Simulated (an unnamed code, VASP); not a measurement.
## Cross-check of Al3SiP2HO12 between VASP and the unnamed code

One calculation is typed for both programs; each brings its own data sets and cutoff. How far apart do they land? The cell is taken from a series of runs on this material, whose earlier steps may have relaxed or scaled it; both programs get it as it stands.

Method: plane waves, with VASP 6.6.1 beside it; single point at PBE with D3(BJ), in the unnamed code.

### Step 1. The starting structure

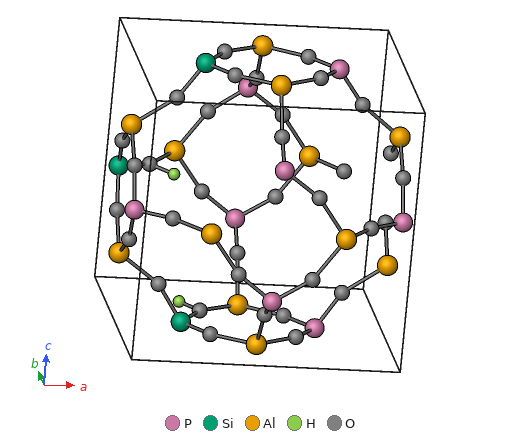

Start, viewed slightly off an axis; phosphorus pink, silicon teal, aluminium orange, hydrogen green, oxygen grey. Some periodic images of atoms are drawn too.

The cell holds 38 atoms: 4 P, 2 Si, 6 Al, 2 H and 24 O. Its edges and angles: a = 9.037 Å, b = 9.037 Å, c = 9.037 Å, α = 90.0°, β = 90.0°, γ = 90.0°. It derives from AlPO4 (Sodalite). As first built, before any earlier steps moved the atoms: kind framework substitution; parent AlPO4; parent_space_group Pm-3n; supercell [[1, 0, 0], [0, 1, 0], [0, 0, 1]]; change 2 P of an open framework replaced by Si, balanced by 2 H; atoms 38.

### Step 2. The unnamed code: relaxation, PBE with D3(BJ)

The unnamed code runs on its PAW soft_1 files.

This run makes the geometry at which the two programs are then compared.

Input file input.yaml:

```yaml
crystal:
  lattice:
    - [9.0374, 0.0, 0.0]
    - [0.0, 9.0374, 0.0]
    - [0.0, 0.0, 9.0374]
  atoms:
    - { symbol: P, position: [0.499807, 0.998631, 0.754579] }
    - { symbol: P, position: [0.499243, 0.996883, 0.249149] }
    - { symbol: P, position: [0.748935, 0.492034, 0.000276] }
    - { symbol: P, position: [0.999168, 0.254252, 0.497347] }
    - { symbol: Si, position: [0.00703, 0.74763, 0.51017] }
    - { symbol: Si, position: [0.252215, 0.500633, 0.997637] }
    - { symbol: Al, position: [0.998745, 0.501271, 0.74741] }
    - { symbol: Al, position: [0.998599, 0.502343, 0.25171] }
    - { symbol: Al, position: [0.498038, 0.747861, 0.996507] }
    - { symbol: Al, position: [0.753769, 0.003186, 0.500432] }
    - { symbol: Al, position: [0.499639, 0.25667, 0.001182] }
    - { symbol: Al, position: [0.251265, 0.000253, 0.497984] }
    - { symbol: H, position: [0.274599, 0.71924, 0.007339] }
    - { symbol: H, position: [0.219988, 0.777854, 0.477776] }
    - { symbol: O, position: [0.343482, 0.367988, 0.997106] }
    - { symbol: O, position: [0.50084, 0.13649, 0.84066] }
    - { symbol: O, position: [0.660915, 0.361886, 0.003595] }
    - { symbol: O, position: [0.49861, 0.13225, 0.155911] }
    - { symbol: O, position: [0.340869, 0.637477, 0.002002] }
    - { symbol: O, position: [0.497772, 0.864808, 0.158504] }
    - { symbol: O, position: [0.652416, 0.63345, 0.998445] }
    - { symbol: O, position: [0.505819, 0.864256, 0.835759] }
    - { symbol: O, position: [0.136892, 0.840102, 0.492749] }
    - { symbol: O, position: [0.359582, 0.995035, 0.656929] }
    - { symbol: O, position: [0.127896, 0.154936, 0.502075] }
    - { symbol: O, position: [0.366826, 0.002988, 0.345743] }
    - { symbol: O, position: [0.859569, 0.839484, 0.500079] }
    - { symbol: O, position: [0.64172, 0.999733, 0.339873] }
    - { symbol: O, position: [0.866891, 0.152607, 0.50057] }
    - { symbol: O, position: [0.639607, 0.003854, 0.653968] }
    - { symbol: O, position: [0.838275, 0.496616, 0.140072] }
    - { symbol: O, position: [0.001423, 0.656378, 0.367826] }
    - { symbol: O, position: [0.155979, 0.500104, 0.139648] }
    - { symbol: O, position: [0.004491, 0.344452, 0.354719] }
    - { symbol: O, position: [0.846988, 0.491075, 0.867577] }
    - { symbol: O, position: [0.998872, 0.344879, 0.639503] }
    - { symbol: O, position: [0.157262, 0.494704, 0.861333] }
    - { symbol: O, position: [0.996388, 0.657631, 0.634724] }
  symmetry: { detect: false }
kpoints:
  mp_grid: { grid: [1, 1, 1] }
scf:
  occupations: { method: fermi_dirac, width: 0.05 }
hamiltonian:
  xc: pbe
  dispersion: d3bj
  pseudopotentials: { kind: paw, paw: { folder: soft_1 } }
output:
  forces: true
  stress: true
relax:
  f_tol: 0.03
  max_steps: 150
  escape_saddle: false
  cell: { stress_tol: 0.3, fix: [] }
```

Started as:

```
dft run input.yaml --threads 4 --pin off --max-ram 14336MiB --backend cpu --events-out ev --progress --plain --runs-dir out
```

Numbers of over 12 decimals in the logs are rounded to 6 here.

What it wrote:

```text
Engine: dft, aarch64-unknown-linux-gnu
Pseudopotentials: kind: paw
Pseudopotential: P, paw, valence charge 5, recommended cutoff 420 eV (normal), soft_1/P.paw
Pseudopotential: Si, paw, valence charge 4, recommended cutoff 420 eV (normal), soft_1/Si.paw
Pseudopotential: Al, paw, valence charge 3, recommended cutoff 420 eV (normal), soft_1/Al.paw
Pseudopotential: H, paw, valence charge 1, recommended cutoff 420 eV (normal), soft_1/H.paw
Pseudopotential: O, paw, valence charge 6, recommended cutoff 420 eV (normal), soft_1/O.paw
Functional definition: PBE
  parameter kappa = 0.804
  parameter beta = 0.066725
  exchange = pbe_x(kappa = kappa, mu = beta*pi^2/3)
  correlation = pbe_c(beta = beta)
Crystal: 38 atoms, lattice volume = 738.126 Å³
Basis set: ecut = 420 eV, 14411 PW (Γ), exchange–correlation on 128×128×128 points (8 copies of the dense FFT grid, shifted against one another)
Bands: 134, of which v1, the nominal top of the filled ones, is band 96 counted from 1 (95 counted from 0)
Symmetry: 1 space group operations
k-points: 1
Non-local potential: P, projectors of the file, l = 0: 2, l = 1: 2, l = 2: 1
Non-local potential: Si, projectors of the file, l = 0: 2, l = 1: 2, l = 2: 1
Non-local potential: Al, projectors of the file, l = 0: 2, l = 1: 2, l = 2: 1
Non-local potential: H, projectors of the file, l = 0: 2, l = 1: 1
Non-local potential: O, projectors of the file, l = 0: 2, l = 1: 2, l = 2: 1
PAW form: soft (Blöchl's): semilocal exchange-correlation on the pseudo side does not see the compensation charge
PAW one-centre angular grid: P, 110 points (default); XC on 64 Gauss nodes
PAW one-centre angular grid: Si, 110 points (default); XC on 64 Gauss nodes
PAW one-centre angular grid: Al, 110 points (default); XC on 64 Gauss nodes
PAW one-centre angular grid: H, 110 points (default); XC on 64 Gauss nodes
PAW one-centre angular grid: O, 110 points (default); XC on 64 Gauss nodes
Initial density: superposition of atomic densities (chi_scale 0.1, normalization cell, long waves kept (reshape's long-wave potential 0.15 eV rms))
Initial wavefunctions: pseudopotential atomic-orbital guess
Functional: x = pbe(κ = 0.804, μ = 0.219515), c = pbe(β = 0.066725)
SCF iter   1: F=—  HF=-21229.609896 eV  |F-HF|=—  |Δ(HF+E_count)|=         —  Δρ=1.17e-1  dr2=9.49e1  ethr=3.10e-3  ⟨swp⟩=6.0  Hψ=610  notcnv=0  defer=27
preconditioner: auto → Resta (q_TF=auto, 2.180 Å⁻¹)  ε∞=2.1  [insulator: Δε(μ)=7.062 eV  Ē_g=18.399 eV  σ=0.050 eV  W_gap=1.00  n_scr=122 (ndim 8)  ℏωp=18.9 eV  f_vac=0.327  D(μ)=0.00/eV (n_scr^D=0)  ε∞_Penn≈2.1]
SCF iter   2: F=—  HF=-21201.921152 eV  |F-HF|=—  |Δ(HF+E_count)|=    2.77e1  Δρ=4.05e-2  dr2=5.36e0  ethr=3.10e-3  ⟨swp⟩=5.0  Hψ=338  notcnv=0  defer=33
SCF iter   3: F=—  HF=-21200.903467 eV  |F-HF|=—  |Δ(HF+E_count)|=    1.02e0  Δρ=1.75e-2  dr2=1.59e0  ethr=2.79e-3  ⟨swp⟩=5.0  Hψ=247  notcnv=0  defer=32
SCF iter   4: F=—  HF=-21200.744737 eV  |F-HF|=—  |Δ(HF+E_count)|=   1.59e-1  Δρ=9.73e-3  dr2=4.81e-1  ethr=8.27e-4  ⟨swp⟩=3.0  Hψ=186  notcnv=0  defer=32
SCF iter   5: F=—  HF=-21200.636396 eV  |F-HF|=—  |Δ(HF+E_count)|=   1.08e-1  Δρ=1.68e-3  dr2=2.29e-2  ethr=2.50e-4  ⟨swp⟩=3.0  Hψ=263  notcnv=0  defer=32
SCF iter   6: F=—  HF=-21200.633895 eV  |F-HF|=—  |Δ(HF+E_count)|=   2.50e-3  Δρ=5.71e-4  dr2=2.81e-3  ethr=1.19e-5  ⟨swp⟩=2.0  Hψ=180  notcnv=0  defer=32
SCF iter   7: F=—  HF=-21200.633292 eV  |F-HF|=—  |Δ(HF+E_count)|=   6.03e-4  Δρ=2.17e-4  dr2=4.04e-4  ethr=1.46e-6  ⟨swp⟩=2.0  Hψ=204  notcnv=0  defer=32
SCF iter   8: F=—  HF=-21200.633205 eV  |F-HF|=—  |Δ(HF+E_count)|=   8.69e-5  Δρ=5.08e-5  dr2=2.91e-5  ethr=2.10e-7  ⟨swp⟩=3.0  Hψ=203  notcnv=0  defer=32
SCF iter   9: F=—  HF=-21200.633637 eV  |F-HF|=—  |Δ(HF+E_count)|=   4.31e-4  Δρ=5.12e-5  dr2=1.50e-5  ethr=1.51e-8  ⟨swp⟩=2.0  Hψ=218  notcnv=0  defer=32
SCF iter  10: F=—  HF=-21200.633639 eV  |F-HF|=—  |Δ(HF+E_count)|=   2.49e-6  Δρ=8.19e-6  dr2=5.32e-7  ethr=7.80e-9  ⟨swp⟩=2.0  Hψ=182  notcnv=0  defer=32
SCF iter  11: F=-21200.633643 eV  HF=-21200.633642 eV  |F-HF|=8.33e-7  |Δ(HF+E_count)|=   3.11e-6  Δρ=2.76e-6  dr2=5.52e-8  ethr=5.21e-11  ⟨swp⟩=6.0  Hψ=515  notcnv=0
SCF 1 converged in 11 iterations: F = -21200.633643 eV  dr2 = 5.52e-8
  greatest PAW one-centre occupation: 0.880 electrons in one spin orbital (limit 2), on the O atom at site 22 (counted from 0), in its partial waves of l = 0
relax step   1: F+E_penalty+E_count = -21200.63364300 eV  Δ(F+E_penalty+E_count) = +0.000e0 eV  max|allowed force component| = 1.236e1 eV/Å  Δτ_max = 0.0000 Å  P = +10.958 GPa  Ω = 738.126 Å³  (11 SCF iters, dr2 threshold 1.00e-7 eV, accepted)
Crystal: 38 atoms, lattice volume = 756.614 Å³
Basis set: ecut = 420 eV, 14781 PW (Γ), exchange–correlation on 128×128×128 points (8 copies of the dense FFT grid, shifted against one another)
Initial density: handed on by an earlier stage of this run
[...]
iter 1 solved again at ethr=4.62e-7 eV; its pass at ethr=3.10e-3 eV (dr2=8.88e-4 eV) is discarded
SCF iter   1: F=—  HF=-21210.782668 eV  |F-HF|=—  |Δ(HF+E_count)|=         —  Δρ=4.37e-4  dr2=1.46e-4  ethr=4.62e-7  ⟨swp⟩=5.0  Hψ=1122  notcnv=0
[...]
SCF converged after 5 iterations
Free energy (F): -21210.782740 eV
Harris-Foulkes:  -21210.782740 eV  (|F-HF|=2.76e-9)
Internal energy: -21210.782740 eV  (E = F + TS)
E sigma→0 (E₀):  -21210.782740 eV
Fermi energy:    2.694930 eV
--- Per-component energies (eV) ---
  E_band       = -1330.697391
  E_kinetic    = 4681.728635
  E_local      = -16688.970687  (includes V_loc(G=0)·N_el)
  E_nonlocal   = 1480.190902
  E_hartree    = 6535.068405
  E_xc         = -2384.107522
  E_vxc        = -2751.985584  (∫ρ·V_xc dr)
  E_paw        = -9998.480468  (= ΣΔE_a)
  E_vpaw       = -1121.817660  (= ΣTr[D̂ρ^β])
  E_aug_tail   = 0.017353  (compensation charges beyond the density's cutoff)
  E_ewald      = -4832.319704
  E_disp       = -3.909653  (pairwise vdW)
  E_smearing   = -0.000000  (= −TS)
  E_closure    = -0.000000  (closes the sum)
  Σ components = -21210.782740   (vs F -21210.782740, Δ=0.00e0)
--- Forces (eV/Å), atoms counted from 1 ---
  atom   1  P     -0.00385218     0.00655871    -0.00008235
  atom   2  P      0.00387666     0.01328964     0.00169650
  atom   3  P      0.00382785     0.00224939    -0.00159146
  atom   4  P      0.01726208    -0.01310171     0.00469467
  atom   5  Si     0.00329772    -0.00656381     0.00508883
  atom   6  Si    -0.00957309    -0.01338399     0.00261605
  atom   7  Al     0.00269411     0.00096189    -0.00615122
  atom   8  Al     0.00691141    -0.00289580     0.00068408
  atom   9  Al     0.00852075    -0.00136435    -0.01048607
  atom  10  Al     0.00207107    -0.00393973    -0.00171969
  atom  11  Al    -0.00386054     0.00490095    -0.00689354
  atom  12  Al    -0.00227990    -0.00688347     0.00470509
  atom  13  H     -0.00453135    -0.01605947     0.00896781
  atom  14  H      0.01558052    -0.00424625    -0.02353474
  atom  15  O      0.00413449     0.00178476     0.00497976
  atom  16  O      0.00382534    -0.01138731    -0.00215996
  atom  17  O     -0.00676971    -0.00072971     0.00154182
  atom  18  O      0.00715081    -0.00775381     0.01074550
  atom  19  O      0.00447558     0.01626078    -0.00213852
  atom  20  O     -0.00261587     0.00035723    -0.00414471
  atom  21  O      0.00423568     0.00410130    -0.00304351
  atom  22  O     -0.00331400     0.00453766     0.00016979
  atom  23  O     -0.01742153     0.00559209     0.02723740
  atom  24  O      0.00776059    -0.00021558     0.00374676
[...]
atom  31  O     -0.00272409     0.00150185     0.00702192
  atom  32  O     -0.00521644     0.00160568    -0.00102907
  atom  33  O      0.00782419     0.00240742    -0.00410824
  atom  34  O     -0.00076495     0.00120023    -0.00615929
  atom  35  O     -0.00452308    -0.00093583     0.00404281
  atom  36  O     -0.00814662     0.01527103     0.00695730
  atom  37  O     -0.00100688     0.00236604    -0.00610569
  atom  38  O     -0.00000561     0.00033100     0.00618448
  max |Σ_I F_I| component: 2.15e-5 eV/Å
--- Stress (GPa, compression-positive) ---
       -0.157242      -0.005780       0.042579
       -0.005768      -0.230603      -0.013216
        0.042581      -0.013215      -0.193243
  P = ⅓ Tr σ = -0.1937 GPa (-1.937 kbar)
--- Relaxed structure (57 steps of the walk, 52 accepted, 1 SCFs on fresh bases) ---
  F+E_penalty+E_count = -21210.78274027 eV   max|allowed force component| = 2.724e-2 eV/Å   (the final SCF, on the basis selected at the relaxed cell)
  cell:  # Å, volume = 617.5974 Å³
    - [8.781766, 0.095444, 0.488482]
    - [0.095444, 8.445478, -0.279688]
    - [0.488482, -0.279688, 8.365021]
  atoms:
    - { symbol: P, position: [0.513354, 0.937183, 0.746040] }
    - { symbol: P, position: [0.481811, 1.063806, 0.259675] }
    - { symbol: P, position: [0.756236, 0.517695, 0.052203] }
    - { symbol: P, position: [0.957251, 0.245794, 0.549127] }
    - { symbol: Si, position: [0.031473, 0.753218, 0.439292] }
    - { symbol: Si, position: [0.248569, 0.462441, 0.939663] }
    - { symbol: Al, position: [0.987493, 0.567604, 0.751054] }
    - { symbol: Al, position: [1.020298, 0.427630, 0.238706] }
    - { symbol: Al, position: [0.467977, 0.740874, 1.050211] }
    - { symbol: Al, position: [0.748511, -0.025510, 0.448199] }
    - { symbol: Al, position: [0.542893, 0.254585, -0.049476] }
    - { symbol: Al, position: [0.249198, 0.040585, 0.561969] }
    - { symbol: H, position: [0.224565, 0.631099, 0.169219] }
    - { symbol: H, position: [0.261926, 0.865510, 0.334780] }
    - { symbol: O, position: [0.409249, 0.373822, 0.879142] }
    - { symbol: O, position: [0.586361, 0.078846, 0.829319] }
    - { symbol: O, position: [0.709652, 0.359762, -0.029067] }
    - { symbol: O, position: [0.470526, 0.190828, 0.140924] }
    - { symbol: O, position: [0.295992, 0.628185, 0.063540] }
    - { symbol: O, position: [0.413698, 0.903097, 0.194046] }
    - { symbol: O, position: [0.613330, 0.625619, 1.111455] }
    - { symbol: O, position: [0.508412, 0.795795, 0.853897] }
    - { symbol: O, position: [0.192332, 0.870688, 0.437714] }
    - { symbol: O, position: [0.345827, 0.980159, 0.718941] }
    - { symbol: O, position: [0.085609, 0.155597, 0.623577] }
    - { symbol: O, position: [0.381808, 0.118399, 0.417316] }
    - { symbol: O, position: [0.900512, 0.851711, 0.367630] }
    - { symbol: O, position: [0.648540, 1.031877, 0.287809] }
    - { symbol: O, position: [0.814435, 0.144188, 0.549317] }
    - { symbol: O, position: [0.609571, -0.111882, 0.584792] }
    - { symbol: O, position: [0.832857, 0.481458, 0.202456] }
    - { symbol: O, position: [0.100740, 0.604055, 0.317352] }
    - { symbol: O, position: [0.135148, 0.369615, 0.063175] }
    - { symbol: O, position: [0.018304, 0.277542, 0.374172] }
    - { symbol: O, position: [0.862465, 0.606390, 0.931657] }
    - { symbol: O, position: [0.913532, 0.399993, 0.650374] }
    - { symbol: O, position: [0.171851, 0.531843, 0.794544] }
    - { symbol: O, position: [0.988116, 0.721822, 0.624122] }
```

It took 2.8 min on 4 threads of Arm Neoverse V1, shared host; peak memory 0.7 GiB.

Reading the cycles: dr2 is the Hartree energy of the density residual (eV), the measure of convergence; HF is the Harris–Foulkes estimate of the energy, which meets the free energy F at convergence.

(Part 1 of 2 ends here.)

[Lines on the potential files, build, host, timing and source positions are cut from VASP's logs without a mark.]

[Logs are printed without paths, hosts, clocks, repeated set-up lines and the standing remarks that a program may print on its own settings, such as how far it seeks lower states.]

[Hosts, paths, dates, database ids (printed as entryN), source tags and the programs' standing remarks are cut or masked in the printed files.]
